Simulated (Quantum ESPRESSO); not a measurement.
# Zone-centre vibrations of AlN

AlN in the cubic space group F4̄3m; a = 4.377 Å. Zone-centre modes computed with PBEsol in Quantum ESPRESSO (a plane-wave cutoff of 1143 eV and 8 × 8 × 8 k-points), at the computed lattice constants. Each line is drawn with a width of 8 cm⁻¹, chosen for the plot; the lines are those of transverse modes, and the longitudinal ones of polar modes lie higher.

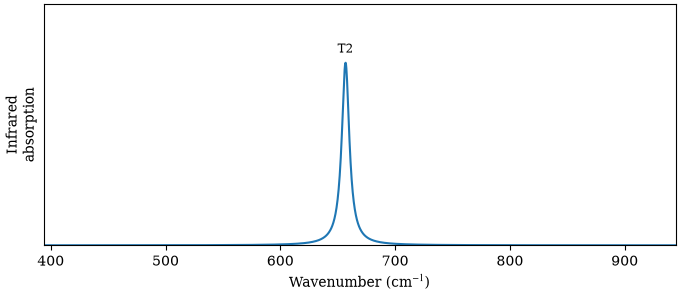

With two atoms in the primitive cell there are 3 optical modes. The two transverse ones lie at 656.8 cm⁻¹; the longitudinal one is lifted by its electric field.

AlN normally takes another structure (P6₃mc).

Measured cost of this study's runs, whether or not they are used above (PBEsol, AlN, 2 atoms, k-mesh 8×8×8, cutoff 84 Ry), on shared hosts:

| program | run | hardware | wall time |
| --- | --- | --- | --- |
| Quantum ESPRESSO's pw.x | SCF | 4 MPI ranks of Intel Xeon at 2.70GHz | 6 s |
| Quantum ESPRESSO's ph.x | phonons by linear response | 4 MPI ranks of Intel Xeon at 2.70GHz | 25 s |
| Quantum ESPRESSO's dynmat.x | zone-centre modes, IR and Raman | 1 thread of Intel Xeon at 2.70GHz | 0.69 s |

Each time is that of one step. Some steps read the files of earlier runs, which need not all be listed here.

[This study's Quantum ESPRESSO runs used version 7.5.]
